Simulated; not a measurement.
# Rb: convergence and level of theory in optics

How far do the settings move the optical read-outs of Rb? The cell comes from an older database entry, whose edges can differ from later determinations, mostly by under a per cent.

Program: an electronic-structure code. Level of theory: DFT, PBE, plane-wave PAW, default files, scalar-relativistic, independent-particle optical response without local fields. Results are calculated unless marked as measured.

The database entry behind the starting cell lists a temperature near 78 K, so it need not match the best structure at ambient conditions.

### 1. Starting point

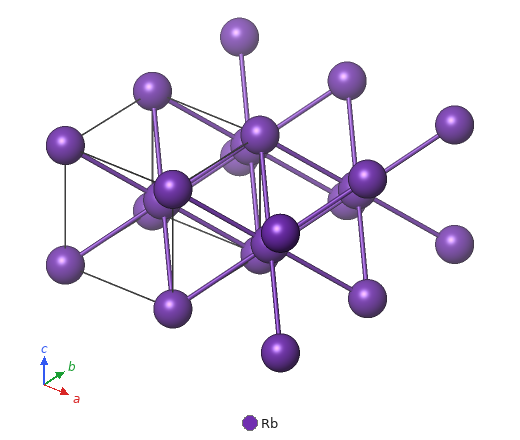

Start, viewed from a free direction; rubidium purple. 2×2×1 cells are drawn. This picture shows the conventional cell, with its axes. Some periodic images of atoms are drawn too.

### 2. Spectrum

With the density converged, the vertical transitions are summed over the zone.

File input.yaml:

```yaml
crystal:
  lattice:
    - [-2.8025, 2.8025, 2.8025]
    - [2.8025, -2.8025, 2.8025]
    - [2.8025, 2.8025, -2.8025]
  atoms:
    - { symbol: Rb, position: [0.0, 0.0, 0.0] }
kpoints:
  mp_grid: { grid: [8, 8, 8] }
scf:
  occupations: { method: fermi_dirac, width: 0.05 }
hamiltonian:
  xc: pbe
  pseudopotentials: { kind: paw }
output:
  optics:
    e_range: [0, 20]
    de: 0.05
    sigma: 0.1
    drude_damping: 0.05
    nscf_kmesh: { grid: [10, 10, 10] }
    bands: { spectra_wanted_up_to: 20 }
```

Started as:

```bash
> dft run input.yaml --threads 4 --pin off --max-ram 8192MiB --backend cpu --events-out ev --progress --plain --runs-dir out
```

Numbers of over 12 decimals in the logs are rounded to 6 here.

The log of the run:

```text
[...]
Crystal: 1 atoms, lattice volume = 88.043 Å³
Basis set: ecut = 420 eV, 1721 PW (Γ)
Bands: 9, of which v1, the nominal top of the filled ones, is band 5 counted from 1 (4 counted from 0)
[...]
Space group: Im-3m (ITA 229), of the structure as read, at distance tolerance 4.4e-5 Å
k-points: 29 of 512
[...]
SCF 1 converged in 9 iterations: F = -3267.347685 eV  dr2 = 3.06e-12
[...]
SCF converged after 9 iterations
Free energy (F): -3267.347685 eV
[...]
Fermi energy:    2.105256 eV
[...]
(head of the table of spectra)
# intraband_term = drude
# n_periodic_directions = 3
# eps1_interband_at_0(xx yy zz xy xz yz) = 1.942688 1.942688 1.942688 0.000000 -0.000000 0.000000
# eps1_interband_at_0_completed(xx yy zz) = 1.944597 1.944597 1.944597
# k_sum = mesh_cells
# eps2_relative_error = 0.0051
# drude_weight_relative_error = 0.0047
# eps1_interband_at_0_relative_error = 0.0174
# f_sum_interband_n_eff(xx yy zz) = 7.467126 7.467126 7.467126
# f_sum_interband_n_eff_momentum_only(xx yy zz) = 7.703463 7.703463 7.703463
# fermi_ev = 2.089451
# fermi_mp_grid = 10 10 10
# fermi_mp_shift = 0 0 0
# occupation_method = fermi_dirac
# smearing_width_ev = 5e-2
# drude_damping_ev = 5e-2
# drude_plasma_energy_squared_ev2(xx yy zz xy xz yz) = 14.215944 14.215944 14.215944 -0.000000 -0.000000 0.000000
# drude_plasma_energy_ev(xx yy zz) = 3.770404 3.770404 3.770404
# f_sum_intraband_n_eff(xx yy zz) = 0.907733 0.907733 0.907733
# f_sum_n_eff(xx yy zz) = 8.374859 8.374859 8.374859 of n_electrons = 9.000000
```

It took 6.1 s on 4 threads of Intel Xeon Platinum 8488C (Sapphire Rapids), shared host; peak memory 1.1 GiB.

This step gave:

- main peak of the optical conductivity above 1 eV, first axis: 19.31 eV
- centre of weight of the strongest loss peak in the window: 3.374 eV
- Drude plasma energy, first axis: 3.770 eV
- bands summed: 44
- spectra valid up to: 28.06 eV
- program's estimate of the k-sum error in Im epsilon: 0.51 %
- electrons in the f-sum: 8.375

The Im ε, any direction has structure finer than the step of the table below, so its rows give means over 1 eV, whole bins alone (the curve runs from 0.3 to 20 eV). Peaks (eV: height): 15.6: 1.18, 18.2: 2.27, 19.3: 2.17.

Im ε, any direction against photon energy; means over each step:

```csv
photon energy (eV),"Im ε, any direction"
1,1.78
2,0.667
3,0.232
4,0.149
5,0.177
6,0.174
7,0.137
8,0.0527
9,0.0182
10,0.0118
11,0.00863
12,0.00359
13,0.200
14,0.439
15,0.734
16,0.826
17,1.08
18,1.64
19,1.10
```

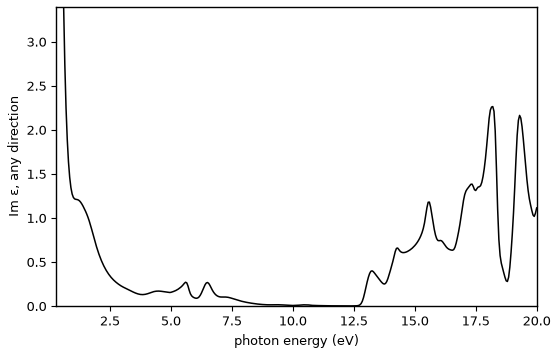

Im ε, any direction, plotted against photon energy.

### 3. Functional LDA

The cell stays as it is, so only the potential changes with the functional.

This step: DFT, LDA, plane-wave PAW, default files, scalar-relativistic, independent-particle optical response without local fields.

Edit input.yaml of step 2 so:

```diff
@@ -12,3 +12,3 @@
 hamiltonian:
-  xc: pbe
+  xc: lda
   pseudopotentials: { kind: paw }
```

The log of the run:

```text
[...]
Crystal: 1 atoms, lattice volume = 88.043 Å³
Basis set: ecut = 420 eV, 1721 PW (Γ)
Bands: 9, of which v1, the nominal top of the filled ones, is band 5 counted from 1 (4 counted from 0)
[...]
k-points: 29 of 512
[...]
SCF 1 converged in 9 iterations: F = -3170.742584 eV  dr2 = 1.63e-12
[...]
SCF converged after 9 iterations
Free energy (F): -3170.742584 eV
[...]
Fermi energy:    1.877593 eV
[...]
(head of the table of spectra)
# intraband_term = drude
# n_periodic_directions = 3
[...]
# eps1_interband_at_0_completed(xx yy zz) = 2.059291 2.059291 2.059291
# k_sum = mesh_cells
# eps2_relative_error = 0.0051
# drude_weight_relative_error = 0.0055
# eps1_interband_at_0_relative_error = 0.0169
# f_sum_interband_n_eff(xx yy zz) = 7.460126 7.460126 7.460126
# f_sum_interband_n_eff_momentum_only(xx yy zz) = 7.724076 7.724076 7.724076
# fermi_ev = 1.863205
# fermi_mp_grid = 10 10 10
# fermi_mp_shift = 0 0 0
# occupation_method = fermi_dirac
# smearing_width_ev = 5e-2
# drude_damping_ev = 5e-2
[...]
# drude_plasma_energy_ev(xx yy zz) = 3.763834 3.763834 3.763834
# f_sum_intraband_n_eff(xx yy zz) = 0.904572 0.904572 0.904572
# f_sum_n_eff(xx yy zz) = 8.364698 8.364698 8.364698 of n_electrons = 9.000000
```

The job ended after 5.8 s (4 threads; peak memory 1 GiB).

Numbers from this step:

| Quantity | Value |
| --- | --- |
| main peak of the optical conductivity above 1 eV, first axis | 18.04 eV |
| centre of weight of the strongest loss peak in the window | 3.428 eV |
| Drude plasma energy, first axis | 3.764 eV |
| spectra valid up to | 28.05 eV |
| electrons in the f-sum | 8.365 |

The Im ε has structure finer than the step of the table below, so its rows give means over 1 eV, whole bins alone (the curve runs from 0.3 to 20 eV). Peaks (eV: height): base run 15.6: 1.18, 18.2: 2.27, 19.3: 2.17; functional LDA 15.5: 1.27, 18.1: 2.40, 19.1: 2.11.

The runs together. The Im ε by photon energy; means over each step:

```csv
photon energy (eV),base run,functional LDA
1,1.78,1.89
2,0.667,0.811
3,0.232,0.276
4,0.149,0.163
5,0.177,0.184
6,0.174,0.176
7,0.137,0.105
8,0.0527,0.0392
9,0.0182,0.0132
10,0.0118,0.00997
11,0.00863,0.00920
12,0.00359,0.00350
13,0.200,0.230
14,0.439,0.457
15,0.734,0.833
16,0.826,0.826
17,1.08,1.19
18,1.64,1.58
19,1.10,1.20
```

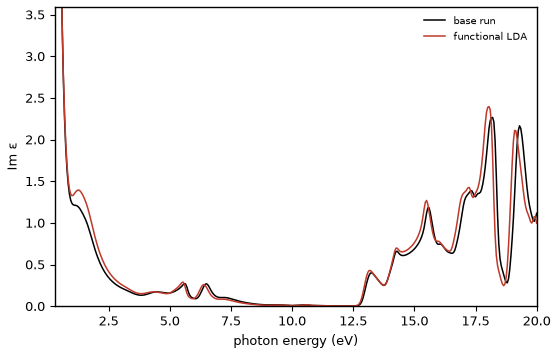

Im ε, plotted against photon energy.

The Drude plasma energy along the first axis hardly moves (3.770 to 3.764 eV) and the centre of weight of the strongest loss peak goes from 3.37 to 3.43 eV, at about the same cost.

### 4. Functional r2SCAN

r2SCAN is a meta-GGA; through the kinetic-energy density it tends to open gaps somewhat over a GGA.

This step: DFT, r2SCAN, plane-wave PAW, default files, scalar-relativistic, independent-particle optical response without local fields.

Edit input.yaml of step 3 so:

```diff
@@ -12,3 +12,3 @@
 hamiltonian:
-  xc: lda
+  xc: r2scan
   pseudopotentials: { kind: paw }
```

The log of the run:

```text
[...]
Crystal: 1 atoms, lattice volume = 88.043 Å³
Basis set: ecut = 500 eV, 2243 PW (Γ), exchange–correlation on 144×144×144 points (64 copies of the dense FFT grid, shifted against one another)
Bands: 9, of which v1, the nominal top of the filled ones, is band 5 counted from 1 (4 counted from 0)
[...]
k-points: 29 of 512
[...]
SCF 1 converged in 8 iterations: F = -3277.991140 eV  dr2 = 4.51e-14
[...]
SCF converged after 8 iterations
Free energy (F): -3277.991140 eV
[...]
Fermi energy:    2.174685 eV
[...]
(head of the table of spectra)
# intraband_term = drude
# n_periodic_directions = 3
[...]
# eps1_interband_at_0_completed(xx yy zz) = 1.647790 1.647790 1.647790
# k_sum = mesh_cells
# eps2_relative_error = 0.0057
# drude_weight_relative_error = 0.0034
# eps1_interband_at_0_relative_error = 0.0140
# f_sum_interband_n_eff(xx yy zz) = 7.865094 7.865094 7.865094
# f_sum_interband_n_eff_momentum_only(xx yy zz) = 7.369384 7.369384 7.369384
# fermi_ev = 2.154076
# fermi_mp_grid = 10 10 10
# fermi_mp_shift = 0 0 0
# occupation_method = fermi_dirac
# smearing_width_ev = 5e-2
# drude_damping_ev = 5e-2
[...]
# drude_plasma_energy_ev(xx yy zz) = 3.915194 3.915194 3.915194
# f_sum_intraband_n_eff(xx yy zz) = 0.978789 0.978789 0.978789
# f_sum_n_eff(xx yy zz) = 8.843882 8.843882 8.843882 of n_electrons = 9.000000
```

The job ended after 10 s (4 threads; peak memory 1.2 GiB; 39 s of CPU time).

Read-outs, printed or worked out from the files:

```
main peak of the optical conductivity above 1 eV, first axis : 19.38 eV
centre of weight of the strongest loss peak in the window    : 3.414 eV
Drude plasma energy, first axis                              : 3.915 eV
spectra valid up to                                          : 30.01 eV
program's estimate of the k-sum error in Im epsilon          : 0.57 %
electrons in the f-sum                                       : 8.844
```

The Im ε has structure finer than the step of the table below, so its rows give means over 1 eV, whole bins alone (the curve runs from 0.3 to 20 eV). Peaks (eV: height): base run 15.6: 1.18, 18.2: 2.27, 19.3: 2.17; functional r2SCAN 16.5: 1.02, 19.4: 2.07.

The runs together. The Im ε by photon energy; means over each step:

```csv
photon energy (eV),base run,functional r2SCAN
1,1.78,1.57
2,0.667,0.440
3,0.232,0.168
4,0.149,0.0987
5,0.177,0.156
6,0.174,0.182
7,0.137,0.183
8,0.0527,0.124
9,0.0182,0.0515
10,0.0118,0.0236
11,0.00863,0.0134
12,0.00359,0.00683
13,0.200,0.00654
14,0.439,0.249
15,0.734,0.478
16,0.826,0.670
17,1.08,0.686
18,1.64,0.910
19,1.10,1.57
```

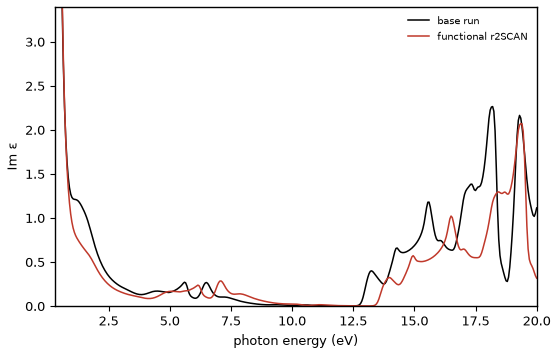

Im ε against photon energy.

The Drude plasma energy along the first axis goes from 3.77 to 3.92 eV and the centre of weight of the strongest loss peak goes from 3.37 to 3.41 eV, at 1.7 times the base run's time.

### 5. Spin-orbit coupling

Does spin-orbit coupling matter here? It needs spinor wave functions, so it costs several times more.

This step: DFT, PBE, plane-wave PAW, default files, with spin-orbit coupling, independent-particle optical response without local fields.

Edit input.yaml of step 4 so:

```diff
@@ -12,4 +12,7 @@
 hamiltonian:
-  xc: r2scan
-  pseudopotentials: { kind: paw }
+  xc: pbe
+  pseudopotentials: { kind: paw_fr }
+magnetization:
+  noncollinear: true
+  spin_orbit: true
 output:
```

The log of the run:

```text
[...]
Crystal: 1 atoms, lattice volume = 88.043 Å³
Basis set: ecut = 420 eV, 1721 PW (Γ)
Bands: 18, of which v1, the nominal top of the filled ones, is band 9 counted from 1 (8 counted from 0)
[...]
k-points: 29 of 512
[...]
SCF 1 converged in 9 iterations: F = -3267.860508 eV  dr2 = 3.02e-12
[...]
SCF converged after 9 iterations
Magnetization: |M| = 0.0000 μB,  M = (+0.0000, +0.0000, +0.0000) μB
[...]
Free energy (F): -3267.860508 eV
[...]
Fermi energy:    2.104990 eV
[...]
(head of the table of spectra)
# intraband_term = drude
# n_periodic_directions = 3
[...]
# eps1_interband_at_0_completed(xx yy zz) = 1.944442 1.944442 1.944442
# k_sum = mesh_cells
# eps2_relative_error = 0.0050
# drude_weight_relative_error = 0.0047
# eps1_interband_at_0_relative_error = 0.0174
# f_sum_interband_n_eff(xx yy zz) = 7.467651 7.467651 7.467651
# f_sum_interband_n_eff_momentum_only(xx yy zz) = 7.701224 7.701224 7.701224
# fermi_ev = 2.089181
# fermi_mp_grid = 10 10 10
# fermi_mp_shift = 0 0 0
# occupation_method = fermi_dirac
# smearing_width_ev = 5e-2
# drude_damping_ev = 5e-2
[...]
# drude_plasma_energy_ev(xx yy zz) = 3.769785 3.769785 3.769785
# f_sum_intraband_n_eff(xx yy zz) = 0.907435 0.907435 0.907435
# f_sum_n_eff(xx yy zz) = 8.375086 8.375086 8.375086 of n_electrons = 9.000000
```

Elapsed: 47 s, on 4 threads; peak memory 1.8 GiB.

Numbers from this step:

```
main peak of the optical conductivity above 1 eV, first axis : 18.92 eV
centre of weight of the strongest loss peak in the window    : 3.373 eV
Drude plasma energy, first axis                              : 3.770 eV
bands summed                                                 : 88
spectra valid up to                                          : 28.05 eV
program's estimate of the k-sum error in Im epsilon          : 0.5 %
electrons in the f-sum                                       : 8.375
```

The Im ε has structure finer than the step of the table below, so its rows give means over 1 eV, whole bins alone (the curve runs from 0.3 to 20 eV). Peaks (eV: height): base run 15.6: 1.18, 18.2: 2.27, 19.3: 2.17; spin-orbit coupling 15.3: 1.01, 17.9: 1.97, 18.9: 1.93, 19.8: 1.45.

The runs together. Table of Im ε by photon energy; means over each step:

```csv
photon energy (eV),base run,spin-orbit coupling
1,1.78,1.78
2,0.667,0.667
3,0.232,0.232
4,0.149,0.149
5,0.177,0.177
6,0.174,0.174
7,0.137,0.138
8,0.0527,0.0529
9,0.0182,0.0183
10,0.0118,0.0118
11,0.00863,0.00865
12,0.00359,0.00434
13,0.200,0.201
14,0.439,0.456
15,0.734,0.779
16,0.826,0.765
17,1.08,1.10
18,1.64,1.35
19,1.10,1.31
```

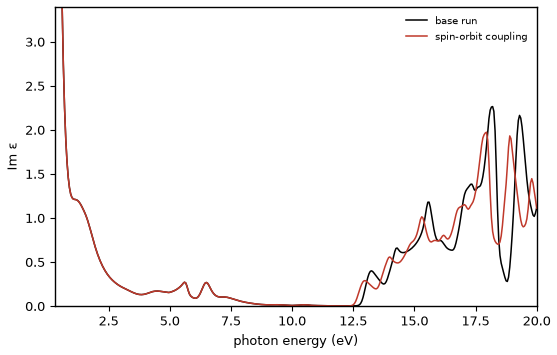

Im ε against photon energy.

The Drude plasma energy along the first axis stays at 3.77 eV and the centre of weight of the strongest loss peak stays at 3.37 eV, at 7.8 times the base run's time.

### 6. Cost and result

Times are for 4 threads of Intel Xeon Platinum 8488C (Sapphire Rapids), shared host. The runs compared:

```csv
no.,run,"Drude plasma energy, first axis (eV)",centre of weight of the strongest loss peak in the window (eV),time,memory (GiB)
1,spectrum,3.770,3.374,6.1 s,1.1
2,functional LDA,3.764,3.428,5.8 s,1.0
3,functional r2SCAN,3.915,3.414,10 s,1.2
4,spin-orbit coupling,3.770,3.373,47 s,1.8
```

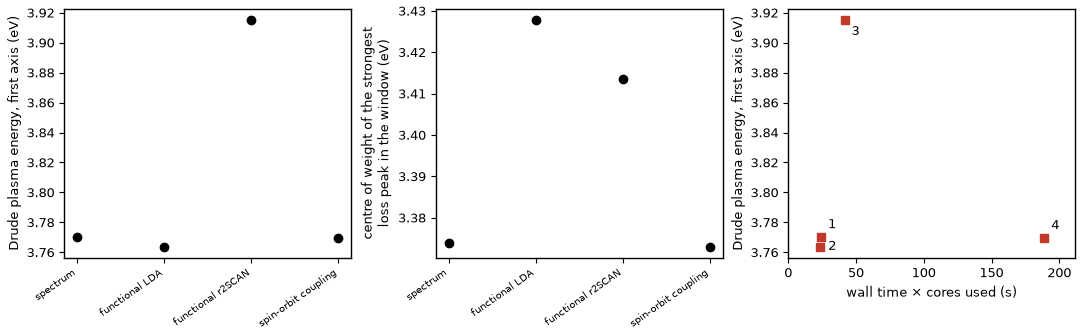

The series as plots; the last panel sets the first result against cost, with the runs numbered as in the table.

### 7. Outcome

| Item | Value |
| --- | --- |
| main peak of the optical conductivity above 1 eV, first axis | 19.3 eV |
| Drude plasma energy, first axis | 3.77 eV |
| centre of weight of the strongest loss peak in the window, first axis | 3.37 eV |

**Reading.** The Drude plasma energy along the first axis moves most in “functional r2SCAN” (+4 %). It changes by under 1 % in “functional LDA” and “spin-orbit coupling”. Along x the bare Drude plasma energy is 3.8 eV; Re ε first rises through zero at 3.36 eV. Across the runs of step 6 the Drude plasma energy, first axis runs from 3.76 eV (functional LDA) to 3.92 eV (functional r2SCAN), while the wall time spans a factor of 8.1. In the base run ε includes the program's bounded estimate of what the bands above those summed add. The carriers' damping of 0.05 eV is typed, not computed; at 0.8 eV the carriers give 84 % of Im ε along the first axis; the rest comes from the sum over bands, which at low energy also holds close bands and the noise of the mesh. The Fermi-Dirac width of 0.05 eV acts as an electron temperature of 580 K in the carriers' term.

[Logs are printed without paths, hosts, clocks, repeated set-up lines and the standing remarks that a program may print on its own settings, such as how far it seeks lower states.]

[Hosts, paths, dates, database ids (printed as entryN), source tags and the programs' standing remarks are cut or masked in the printed files.]
